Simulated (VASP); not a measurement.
# Gap of GaCuSe2, level by level, part 3 of 5

Which functional reproduces the measured band gap of GaCuSe2, and what does it cost? The start is a cell from a database of measured crystal structures.

VASP 6.6.1, plane waves and PAW; the level of theory is named at each step.

Still holding for the runs below: Spin-orbit coupling is off here; it would split degenerate levels, and it lifts a valence top of Se p states by about 0.1 eV.

So far, least gap on mesh and path (eV): step 2 (bands, level LDA) 0.121; step 3 (bands, level PBEsol) 0.178; step 4 (bands, level PBE) 0.250.

### Step 5. Bands with r2SCAN

This step: r2SCAN; plane waves and PAW (Ga_d, Cu, Se) (VASP 6.6.1).

r2SCAN adds the kinetic-energy density, costs more than a GGA and is run with LASPH.

INCAR reads:

```
SYSTEM = GaCuSe2
PREC = Accurate
ENCUT = 400
EDIFF = 1E-06
NELM = 100
ISMEAR = 0
SIGMA = 0.02
LREAL = .FALSE.
ALGO = Normal
METAGGA = R2SCAN
LASPH = .TRUE.
NBANDS = 56
LORBIT = 11
LWAVE = .FALSE.
LCHARG = .FALSE.
KPAR = 8
```

POSCAR reads:

```
GaCuSe2
1.0
   -2.8095500000      2.8095500000      5.5130000000
    2.8095500000     -2.8095500000      5.5130000000
    2.8095500000      2.8095500000     -5.5130000000
Ga Cu Se
2 2 4
Direct
    0.5000000000      0.5000000000      0.0000000000
    0.2500000000      0.7500000000      0.5000000000
    0.0000000000      0.0000000000      0.0000000000
    0.7500000000      0.2500000000      0.5000000000
    0.3750000000      0.3756200000      0.5006200000
    0.6243800000      0.1250000000      0.9993800000
    0.8750000000      0.8743800000      0.4993800000
    0.1256200000      0.6250000000      0.0006200000
```

KPOINTS reads:

```
Automatic mesh
0
Gamma
4 4 4
0 0 0
```

KPOINTS_OPT reads:

```
Line mode
12
Line-mode
Reciprocal
  0.00000000   0.00000000   0.00000000 GAMMA
  0.00000000   0.00000000   0.50000000 X

  0.00000000   0.00000000   0.50000000 X
 -0.12985765   0.12985765   0.50000000 Y

 -0.12985765   0.12985765   0.50000000 Y
 -0.31492883   0.31492883   0.31492883 S

 -0.31492883   0.31492883   0.31492883 S
  0.00000000   0.00000000   0.00000000 GAMMA

  0.00000000   0.00000000   0.00000000 GAMMA
  0.50000000   0.50000000  -0.50000000 Z

  0.50000000   0.50000000  -0.50000000 Z
  0.31492883   0.68507117  -0.31492883 S1

  0.31492883   0.68507117  -0.31492883 S1
  0.00000000   0.50000000   0.00000000 N

  0.00000000   0.50000000   0.00000000 N
  0.25000000   0.25000000   0.25000000 P

  0.25000000   0.25000000   0.25000000 P
  0.50000000   0.50000000  -0.12985765 Y1

  0.50000000   0.50000000  -0.12985765 Y1
  0.50000000   0.50000000  -0.50000000 Z

  0.00000000   0.00000000   0.50000000 X
  0.25000000   0.25000000   0.25000000 P
```

The projector-augmented-wave data sets are Ga_d, Cu and Se (PBE family, release 64).

Run with:

```console
> mpirun -np 8 vasp_std
```

The program printed:

```text
[banner, memory and clock lines left out]
running    8 mpi-ranks, on    1 nodes
[...]
[... a notice as in an earlier step ...]

 [... a notice as in an earlier step ...]

 LDA part: xc-table for (None), standard interpolation
 POSCAR, INCAR and KPOINTS ok, starting setup
[...]
entering main loop
       N       E                     dE             d eps       ncg     rms          rms(c)
DAV:   1     0.591208229727E+03    0.59121E+03   -0.26042E+04  1640   0.148E+03
DAV:   2     0.433918644828E+01   -0.58687E+03   -0.54348E+03  1504   0.465E+02
DAV:   3    -0.110890520505E+03   -0.11523E+03   -0.11036E+03  1736   0.163E+02
DAV:   4    -0.117998674928E+03   -0.71082E+01   -0.70549E+01  1944   0.438E+01
[...]
DAV:  16    -0.106372476833E+03   -0.15248E-05   -0.14500E-05  1880   0.232E-02    0.251E-03
DAV:  17    -0.106372475665E+03    0.11677E-05   -0.14743E-07   992   0.422E-03    0.154E-03
DAV:  18    -0.106372475773E+03   -0.10819E-06   -0.10280E-07   992   0.466E-03
   1 F= -.10637248E+03 E0= -.10637248E+03  d E =-.895032E-20
 Start KPOINTS_OPT (optional k-point list driver)
k-point batch [1-13\132]
       N       E                     dE             ncg
DAV:   1     0.545532307947E+04   -0.62293E+04     1600
DAV:   2    -0.219559520537E+04   -0.76509E+04     1496
DAV:   3    -0.369640224451E+04   -0.15008E+04     1720
DAV:   4    -0.378716560148E+04   -0.90763E+02     1880
[...]
DAV:   8    -0.379004536991E+04   -0.71429E-04     2160
DAV:   9    -0.379004537097E+04   -0.10568E-05     1304
DAV:  10    -0.379004537110E+04   -0.12884E-06     1080
[...]
k-point batch [131-132\132]
       N       E                     dE             ncg
DAV:   1     0.183192996583E+05   -0.24464E+04      248
DAV:   2     0.171644509511E+05   -0.11548E+04      224
DAV:   3     0.169268232854E+05   -0.23763E+03      264
DAV:   4     0.169124342092E+05   -0.14389E+02      272
DAV:   5     0.169119733649E+05   -0.46084E+00      280
DAV:   6     0.169119534213E+05   -0.19944E-01      328
DAV:   7     0.169119529585E+05   -0.46278E-03      304
DAV:   8     0.169119529469E+05   -0.11641E-04      312
DAV:   9     0.169119529468E+05   -0.12627E-06      192
```

The job ended after 3.9 min (8 MPI ranks of Intel Xeon 6975P-C (Granite Rapids), shared host; peak memory 3.6 GiB; 31 min of CPU time).

OUTCAR, selected parts (step 5):

```text
  Total        0.0688699      0.0688699      0.2866170      0.0000000     -0.0000000      0.0000000
  in kB        0.6338971      0.6338971      2.6380982      0.0000000     -0.0000000      0.0000000
  external PRESSURE =       1.3019642 kB  Pullay stress =       0.0000000 kB

 POSITION                                       TOTAL-FORCE (eV/Angst)
 -----------------------------------------------------------------------------------
      0.00000      0.00000      5.51300        -0.000000      0.000000     -0.000000
      2.80955     -0.00000      2.75650        -0.000000      0.000000      0.000000
      0.00000      0.00000      0.00000        -0.000000      0.000000      0.000000
     -0.00000      2.80955      2.75650         0.000000      0.000000     -0.000000
      1.40826      1.40478      1.37825        -0.221644      0.000000     -0.000000
      1.40477      4.21084     -1.37825         0.000000      0.221644      0.000000
      1.40129      1.40477      6.89125         0.221644      0.000000      0.000000
      1.40478     -1.40129      4.13475         0.000000     -0.221644     -0.000000
 -----------------------------------------------------------------------------------
    total drift:                               -0.000516     -0.000516     -0.000711

  FREE ENERGIE OF THE ION-ELECTRON SYSTEM (eV)
  ---------------------------------------------------
  free  energy   TOTEN  =      -106.3724757733 eV

  energy  without entropy=     -106.3724757733  energy(sigma->0) =     -106.37247577

[... 2 parts as in an earlier step ...]

[... 1 further part left out ...]
[key lines of the parts left out:]
E-fermi :   3.9700
```

The electronic bands at the labelled points (eV, zero at the valence-band top; v1 is the highest filled band, c1 the lowest empty one):

| point | v4 | v3 | v2 | v1 | c1 | c2 | c3 | c4 |
| --- | --- | --- | --- | --- | --- | --- | --- | --- |
| Γ | -1.48 | -0.13 | -0.13 | 0.00 | 0.63 | 2.16 | 2.52 | 4.30 |
| X | -0.80 | -0.80 | -0.49 | -0.49 | 1.49 | 1.49 | 3.71 | 3.71 |
| Y | -0.84 | -0.84 | -0.68 | -0.68 | 1.77 | 1.77 | 4.22 | 4.22 |
| S | -1.38 | -1.17 | -0.73 | -0.55 | 2.22 | 2.71 | 2.81 | 3.76 |
| Γ | -1.48 | -0.13 | -0.13 | 0.00 | 0.63 | 2.16 | 2.52 | 4.30 |
| Z | -1.19 | -1.19 | -0.90 | -0.90 | 2.10 | 2.10 | 2.22 | 2.22 |
| S1 | -1.38 | -1.17 | -0.73 | -0.55 | 2.22 | 2.71 | 2.81 | 3.76 |
| N | -1.32 | -1.19 | -1.07 | -0.54 | 2.47 | 2.86 | 3.54 | 4.51 |
| P | -0.84 | -0.84 | -0.65 | -0.65 | 1.90 | 1.90 | 3.46 | 3.46 |
| Y1 | -0.84 | -0.84 | -0.68 | -0.68 | 1.77 | 1.77 | 4.22 | 4.22 |
| Z | -1.19 | -1.19 | -0.90 | -0.90 | 2.10 | 2.10 | 2.22 | 2.22 |
| jump to X | -0.80 | -0.80 | -0.49 | -0.49 | 1.49 | 1.49 | 3.71 | 3.71 |
| P | -0.84 | -0.84 | -0.65 | -0.65 | 1.90 | 1.90 | 3.46 | 3.46 |

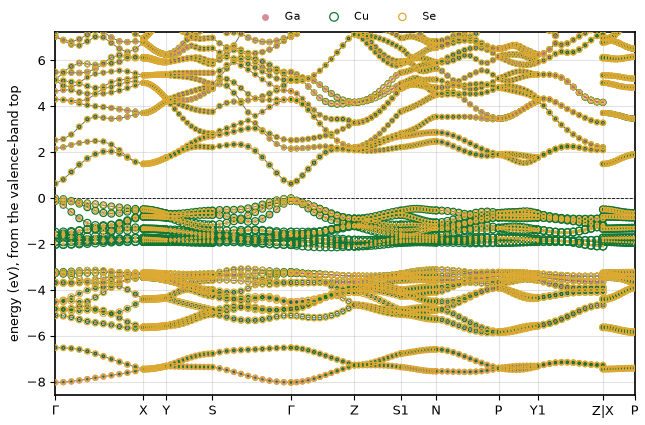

Electronic bands along the path; dots are coloured as in the legend, and their area grows with the weight.

The gap is 0.63 eV, direct at Γ. Against LDA that is +0.51 eV; this run took 3.3 times the core time. The gap lies -1.07 eV from the measured 1.70 eV.

### Step 6. Bands with TB-mBJ

This step: TB-mBJ; plane waves and PAW (Ga_d, Cu, Se) (VASP 6.6.1).

TB-mBJ is a local potential fitted to gaps: it costs far less than a hybrid but gives no energy.

Changes to INCAR since step 5:

```diff
@@ -4,3 +4,3 @@
 EDIFF = 1E-06
-NELM = 100
+NELM = 150
 ISMEAR = 0
@@ -9,3 +9,3 @@
 ALGO = Normal
-METAGGA = R2SCAN
+METAGGA = MBJ
 LASPH = .TRUE.
```

POSCAR is that of step 5.

KPOINTS is that of step 5.

KPOINTS_OPT is that of step 5.

Run with:

```console
> mpirun -np 8 vasp_std
```

The program printed:

```text
[... set-up lines as in an earlier step ...]
 entering main loop
       N       E                     dE             d eps       ncg     rms          rms(c)
DAV:   1     0.155738934019E+04    0.15574E+04   -0.24924E+04  1608   0.141E+03
DAV:   2     0.990569168863E+03   -0.56682E+03   -0.52488E+03  1512   0.438E+02
DAV:   3     0.881934355838E+03   -0.10863E+03   -0.10344E+03  1712   0.154E+02
DAV:   4     0.875294639560E+03   -0.66397E+01   -0.65710E+01  2000   0.421E+01
[...]
DAV:  59     0.889329881653E+03    0.16869E-04   -0.52605E-11   736   0.452E-05    0.198E-05
DAV:  60     0.889329882843E+03    0.11897E-05   -0.28469E-11   752   0.457E-05    0.148E-05
DAV:  61     0.889329881860E+03   -0.98350E-06   -0.15031E-11   736   0.211E-05
   1 F= 0.88932988E+03 E0= 0.88932988E+03  d E =-.288353E-12
 Start KPOINTS_OPT (optional k-point list driver)
k-point batch [1-13\132]
       N       E                     dE             ncg
DAV:   1     0.605031168497E+04   -0.56343E+04     1632
DAV:   2    -0.143409663469E+04   -0.74844E+04     1496
DAV:   3    -0.284155758902E+04   -0.14075E+04     1688
DAV:   4    -0.292305330094E+04   -0.81496E+02     1856
[...]
DAV:   8    -0.292580321262E+04   -0.98942E-04     2232
DAV:   9    -0.292580321418E+04   -0.15677E-05     1344
DAV:  10    -0.292580321434E+04   -0.15208E-06     1072
[...]
k-point batch [131-132\132]
       N       E                     dE             ncg
DAV:   1     0.184097636033E+05   -0.23560E+04      248
DAV:   2     0.172781053542E+05   -0.11317E+04      232
DAV:   3     0.170578503490E+05   -0.22026E+03      256
DAV:   4     0.170450983475E+05   -0.12752E+02      288
DAV:   5     0.170447103481E+05   -0.38800E+00      288
DAV:   6     0.170446916741E+05   -0.18674E-01      336
DAV:   7     0.170446914062E+05   -0.26799E-03      304
DAV:   8     0.170446913908E+05   -0.15315E-04      336
DAV:   9     0.170446913907E+05   -0.13344E-06      184
```

Wall time 2.4 min (8 MPI ranks); peak memory 3.7 GiB; 19 min of CPU time.

Parts of OUTCAR (step 6):

```text
  Total     -329.0042858   -329.0042858   -328.5774367      0.0000000     -0.0000000      0.0000000
  in kB    -3028.2423105  -3028.2423105  -3024.3134795      0.0000000     -0.0000000      0.0000000
  external PRESSURE =   -3026.9327002 kB  Pullay stress =       0.0000000 kB

 POSITION                                       TOTAL-FORCE (eV/Angst)
 -----------------------------------------------------------------------------------
      0.00000      0.00000      5.51300         0.000000     -0.000000     -0.000000
      2.80955     -0.00000      2.75650         0.000000      0.000000     -0.000000
      0.00000      0.00000      0.00000         0.000000      0.000000     -0.000000
     -0.00000      2.80955      2.75650         0.000000      0.000000      0.000000
      1.40826      1.40478      1.37825         0.704180      0.000000     -0.000000
      1.40477      4.21084     -1.37825         0.000000     -0.704180     -0.000000
      1.40129      1.40477      6.89125        -0.704180     -0.000000     -0.000000
      1.40478     -1.40129      4.13475         0.000000      0.704180     -0.000000
 -----------------------------------------------------------------------------------
    total drift:                               -0.007436     -0.007436      0.005068

  FREE ENERGIE OF THE ION-ELECTRON SYSTEM (eV)
  ---------------------------------------------------
  free  energy   TOTEN  =       889.3298818596 eV

  energy  without entropy=      889.3298818596  energy(sigma->0) =      889.32988186

[... 2 parts as in an earlier step ...]

[... 1 further part left out ...]
[key lines of the parts left out:]
E-fermi :   4.6807
```

This functional is a potential without an energy, so its energies, forces and stress mean nothing and are not read.

Electronic bands along the path, in eV, zero at the valence-band top; v1 is the highest filled band, c1 the lowest empty one:

| point | v4 | v3 | v2 | v1 | c1 | c2 | c3 | c4 |
| --- | --- | --- | --- | --- | --- | --- | --- | --- |
| Γ | -1.13 | -0.11 | -0.11 | 0.00 | 1.13 | 2.48 | 2.71 | 4.34 |
| X | -0.62 | -0.62 | -0.37 | -0.37 | 1.78 | 1.78 | 3.97 | 3.97 |
| Y | -0.66 | -0.66 | -0.51 | -0.51 | 2.01 | 2.01 | 4.36 | 4.36 |
| S | -1.09 | -0.90 | -0.57 | -0.41 | 2.38 | 2.84 | 3.05 | 3.91 |
| Γ | -1.13 | -0.11 | -0.11 | 0.00 | 1.13 | 2.48 | 2.71 | 4.34 |
| Z | -0.89 | -0.89 | -0.71 | -0.71 | 2.26 | 2.26 | 2.50 | 2.50 |
| S1 | -1.09 | -0.90 | -0.57 | -0.41 | 2.38 | 2.84 | 3.05 | 3.91 |
| N | -1.01 | -0.92 | -0.83 | -0.39 | 2.59 | 2.97 | 3.69 | 4.64 |
| P | -0.66 | -0.66 | -0.48 | -0.48 | 2.09 | 2.10 | 3.76 | 3.77 |
| Y1 | -0.66 | -0.66 | -0.52 | -0.51 | 2.01 | 2.02 | 4.35 | 4.36 |
| Z | -0.89 | -0.89 | -0.71 | -0.71 | 2.26 | 2.26 | 2.50 | 2.50 |
| jump to X | -0.62 | -0.62 | -0.37 | -0.37 | 1.78 | 1.78 | 3.97 | 3.97 |
| P | -0.66 | -0.66 | -0.48 | -0.48 | 2.09 | 2.10 | 3.76 | 3.77 |

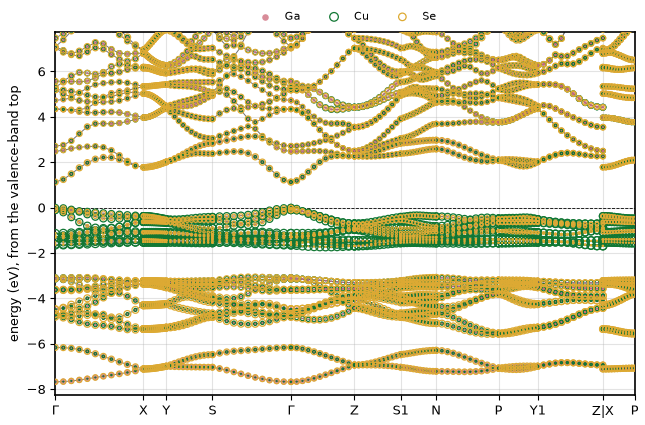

Electronic bands along the path; dots are coloured as in the legend, and their area grows with the weight.

The gap is 1.13 eV, direct at Γ. Against LDA that is +1.01 eV; this run took 2.0 times the core time. The gap lies -0.57 eV from the measured 1.70 eV.

### Step 7. Bands with BLYP

This step: BLYP; plane waves and PAW (Ga_d, Cu, Se) (VASP 6.6.1).

BLYP comes from molecular chemistry and underbinds dense solids.

INCAR reads:

```
SYSTEM = GaCuSe2
PREC = Accurate
ENCUT = 400
EDIFF = 1E-06
NELM = 100
ISMEAR = 0
SIGMA = 0.02
LREAL = .FALSE.
ALGO = Normal
GGA = B5
ALDAX = 1
AGGAX = 1
AGGAC = 1
ALDAC = 0
NBANDS = 56
LASPH = .TRUE.
LORBIT = 11
LWAVE = .FALSE.
LCHARG = .FALSE.
KPAR = 8
```

POSCAR is that of step 6.

KPOINTS is that of step 6.

KPOINTS_OPT is that of step 6.

Run with:

```console
> mpirun -np 8 vasp_std
```

The program printed:

```text
[banner, memory and clock lines left out]
running    8 mpi-ranks, on    1 nodes
[...]
[... a notice as in an earlier step ...]

 [... a notice as in an earlier step ...]

 LDA part: xc-table for (Slater(with rela. corr.)+VWN5), standard interpolation
 POSCAR, INCAR and KPOINTS ok, starting setup
[...]
entering main loop
       N       E                     dE             d eps       ncg     rms          rms(c)
DAV:   1     0.671217483128E+03    0.67122E+03   -0.25483E+04  1648   0.144E+03
DAV:   2     0.939723203275E+02   -0.57725E+03   -0.53487E+03  1504   0.456E+02
DAV:   3    -0.205433748841E+02   -0.11452E+03   -0.10982E+03  1744   0.161E+02
DAV:   4    -0.277282709978E+02   -0.71849E+01   -0.71300E+01  1888   0.433E+01
[...]
DAV:  13    -0.263159046961E+02    0.16439E-06   -0.80905E-05  2072   0.151E-01    0.127E-02
DAV:  14    -0.263159050671E+02   -0.37108E-06   -0.16034E-05  1848   0.186E-02    0.319E-03
DAV:  15    -0.263159051042E+02   -0.37061E-07   -0.45354E-07  1008   0.727E-03
   1 F= -.26315905E+02 E0= -.26315905E+02  d E =-.392138E-14
 Start KPOINTS_OPT (optional k-point list driver)
k-point batch [1-13\132]
       N       E                     dE             ncg
DAV:   1     0.599050080670E+04   -0.56941E+04     1608
DAV:   2    -0.144598167829E+04   -0.74365E+04     1504
DAV:   3    -0.291745643357E+04   -0.14715E+04     1704
DAV:   4    -0.300921525916E+04   -0.91759E+02     1904
DAV:   5    -0.301192634199E+04   -0.27111E+01     1816
DAV:   6    -0.301203598865E+04   -0.10965E+00     2152
DAV:   7    -0.301203848812E+04   -0.24995E-02     1952
DAV:   8    -0.301203854702E+04   -0.58897E-04     2096
DAV:   9    -0.301203854797E+04   -0.95097E-06     1328
[...]
k-point batch [131-132\132]
       N       E                     dE             ncg
DAV:   1     0.184009784303E+05   -0.23648E+04      248
DAV:   2     0.172770036977E+05   -0.11240E+04      232
DAV:   3     0.170460117694E+05   -0.23099E+03      264
DAV:   4     0.170318853735E+05   -0.14126E+02      296
DAV:   5     0.170315653740E+05   -0.32000E+00      272
DAV:   6     0.170315510419E+05   -0.14332E-01      344
DAV:   7     0.170315508065E+05   -0.23544E-03      296
DAV:   8     0.170315508003E+05   -0.61929E-05      312
DAV:   9     0.170315508002E+05   -0.72709E-07      200
```

Elapsed: 91 s, on 8 MPI ranks; peak memory 3.4 GiB.

From OUTCAR (step 7):

```text
  Total        7.4992860      7.4992860      7.6350942      0.0000000      0.0000000      0.0000000
  in kB       69.0254085     69.0254085     70.2754231      0.0000000      0.0000000      0.0000000
  external PRESSURE =      69.4420800 kB  Pullay stress =       0.0000000 kB

 POSITION                                       TOTAL-FORCE (eV/Angst)
 -----------------------------------------------------------------------------------
      0.00000      0.00000      5.51300        -0.000000      0.000000      0.000000
      2.80955     -0.00000      2.75650        -0.000000      0.000000     -0.000000
      0.00000      0.00000      0.00000        -0.000000      0.000000      0.000000
     -0.00000      2.80955      2.75650        -0.000000      0.000000     -0.000000
      1.40826      1.40478      1.37825        -0.360016      0.000000      0.000000
      1.40477      4.21084     -1.37825        -0.000000      0.360016     -0.000000
      1.40129      1.40477      6.89125         0.360016      0.000000     -0.000000
      1.40478     -1.40129      4.13475        -0.000000     -0.360016      0.000000
 -----------------------------------------------------------------------------------
    total drift:                               -0.000026     -0.000026     -0.000025

  FREE ENERGIE OF THE ION-ELECTRON SYSTEM (eV)
  ---------------------------------------------------
  free  energy   TOTEN  =       -26.3159051042 eV

  energy  without entropy=      -26.3159051042  energy(sigma->0) =      -26.31590510

[... 2 parts as in an earlier step ...]

[... 1 further part left out ...]
[key lines of the parts left out:]
E-fermi :   4.5249
```

At this level the cell is under a pressure of 6.9 GPa, so at these settings it is away from equilibrium.

Electronic bands along the path, in eV, zero at the valence-band top; v1 is the highest filled band, c1 the lowest empty one:

| point | v4 | v3 | v2 | v1 | c1 | c2 | c3 | c4 |
| --- | --- | --- | --- | --- | --- | --- | --- | --- |
| Γ | -1.55 | -0.13 | -0.13 | 0.00 | 0.24 | 2.08 | 2.31 | 4.05 |
| X | -0.83 | -0.83 | -0.50 | -0.50 | 1.20 | 1.20 | 3.38 | 3.38 |
| Y | -0.86 | -0.86 | -0.69 | -0.69 | 1.47 | 1.47 | 3.88 | 3.88 |
| S | -1.43 | -1.21 | -0.74 | -0.56 | 1.99 | 2.39 | 2.64 | 3.57 |
| Γ | -1.55 | -0.13 | -0.13 | 0.00 | 0.24 | 2.08 | 2.31 | 4.05 |
| Z | -1.22 | -1.22 | -0.91 | -0.91 | 1.90 | 1.90 | 2.13 | 2.13 |
| S1 | -1.43 | -1.21 | -0.74 | -0.56 | 1.99 | 2.39 | 2.64 | 3.57 |
| N | -1.35 | -1.22 | -1.10 | -0.55 | 2.16 | 2.58 | 3.34 | 4.20 |
| P | -0.85 | -0.85 | -0.69 | -0.69 | 1.62 | 1.62 | 3.12 | 3.12 |
| Y1 | -0.86 | -0.86 | -0.69 | -0.69 | 1.47 | 1.47 | 3.88 | 3.88 |
| Z | -1.22 | -1.22 | -0.91 | -0.91 | 1.90 | 1.90 | 2.13 | 2.13 |
| jump to X | -0.83 | -0.83 | -0.50 | -0.50 | 1.20 | 1.20 | 3.38 | 3.38 |
| P | -0.85 | -0.85 | -0.69 | -0.69 | 1.62 | 1.62 | 3.12 | 3.12 |

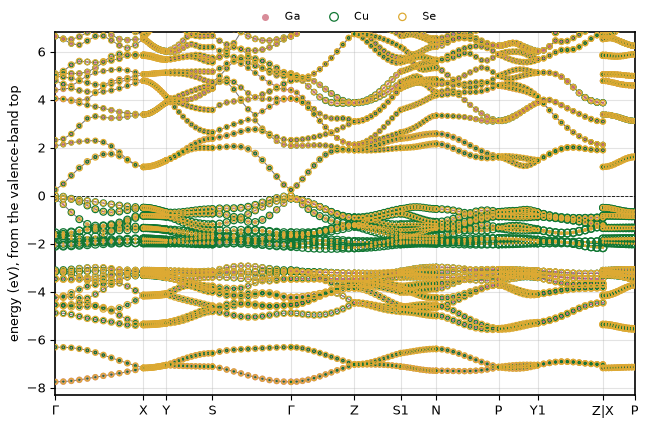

Electronic bands along the path; dots are coloured as in the legend, and their area grows with the weight.

The gap is 0.24 eV, direct at Γ. Against LDA that is +0.12 eV; this run took 1.3 times the core time. The gap lies -1.46 eV from the measured 1.70 eV.

(Continued in part 4 of 5.)

[Lines on the potential files, build, host, timing and source positions are cut from VASP's logs without a mark.]

[Logs are printed without paths, hosts, clocks, repeated set-up lines and the standing remarks that a program may print on its own settings, such as how far it seeks lower states.]

[Hosts, paths, dates, database ids (printed as entryN), source tags and the programs' standing remarks are cut or masked in the printed files.]

[A measured line is paired with the nearest computed mode of its activity, which favours agreement.]

[In band tables of VASP the shares of atoms and orbitals are scaled to a sum of 1 inside the atoms' spheres.]
